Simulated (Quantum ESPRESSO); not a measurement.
# PbSe: electron bands

Clausthalite (PbSe) in the cubic space group Fm3̄m, with a = 6.121 Å. These bands were taken from a PBE calculation by Quantum ESPRESSO (a plane-wave cutoff of 1415 eV). Dots are the computed points. Zero is the top of the valence band.

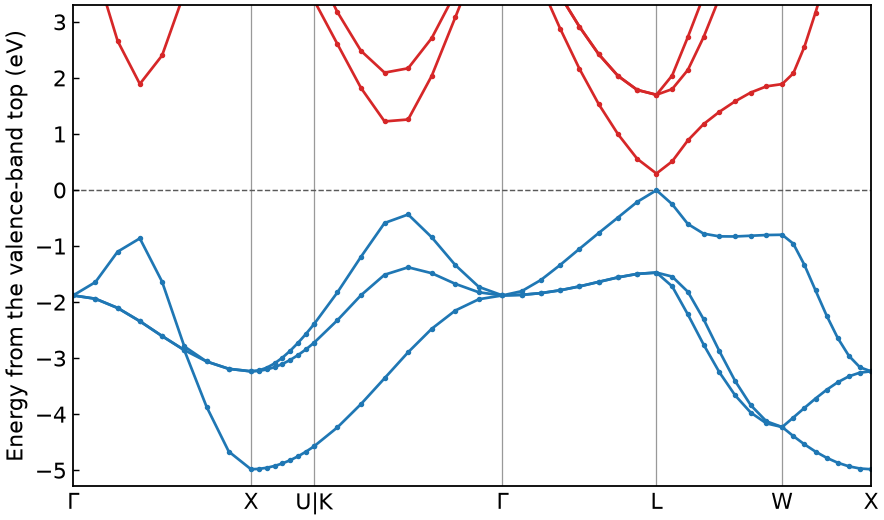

Both band edges lie at L on this path. The gap is 0.30 eV and direct on this path, to within 0.01 eV. The top valence bands (3 of them) reach down to −5.0 eV. No spin–orbit coupling is included, which for Pb changes the bands noticeably.

| point | highest filled (eV) | lowest empty (eV) | difference (eV) |
| --- | --- | --- | --- |
| Γ | −1.88 | 4.71 | 6.59 |
| X | −3.23 | 3.71 | 6.94 |
| U | −2.39 | 3.40 | 5.79 |
| K | −2.39 | 3.40 | 5.79 |
| L | 0.00 | 0.30 | 0.30 |
| W | −0.79 | 1.89 | 2.69 |

Some of these levels lie outside the frame of the plot.

Wall times in the study that this comes from, which may hold more runs than are used here (Quantum ESPRESSO's pw.x, PBE, PbSe, 2 atoms, cutoff 104 Ry), all on 8 MPI ranks of Arm Neoverse V1, shared host:

| run | k-mesh | wall time |
| --- | --- | --- |
| SCF | 6×6×6 | 10 s |
| bands at fixed density | – | 6.9 s |

Each time is that of one step. Some steps read the files of earlier runs, which need not all be listed here.

[This study's Quantum ESPRESSO runs used version 7.5.]
